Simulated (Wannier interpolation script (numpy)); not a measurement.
# Spin Hall conductivity of ZrOs

ZrOs (space group Pm3̄m, No. 221); a = 3.263 Å. The sum runs over 76 × 76 × 76 k-points of a Wannier model, built from a PBEsol run with spin–orbit coupling in the unnamed code on 4 × 4 × 4 points, with Fermi occupations at 300 K. Here σ^z_xy means spin along z carried along x by a field along y, in units of (ħ/e) S/cm; papers that use ħ/2e print twice the number. In this cubic crystal one number holds for every such set of perpendicular axes, up to the sign.

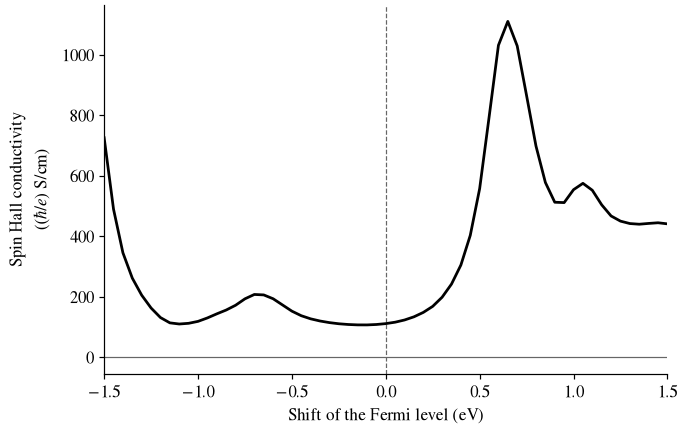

The spin Hall conductivity of the neutral crystal, at zero shift, is 111 (ħ/e) S/cm. Within 0.1 eV to either side it lies between 107 and 123 (ħ/e) S/cm. It keeps its sign over the range shown. The curve lies farthest from zero at +0.65 eV, with 1110 (ħ/e) S/cm. Other potentials or Wannier functions can move such values by a tenth or more. Small kinks in the curve can come from the finite mesh. Shifting the Fermi level leaves the bands as they are, which real doping does only roughly. This is the intrinsic part alone; skew scattering and side jump are left out.

Unless a measurement is named, the values are calculated.

Run time: 38 s on 4 threads of Intel Xeon Platinum 8375C at 2.90GHz (Ice Lake), shared host (Wannier interpolation script, sums over meshes up to 76×76×76, PBEsol, spin-orbit, ZrOs, 2 atoms, k-mesh 4×4×4, cutoff 420 eV). The earlier runs whose files it reads are not counted.
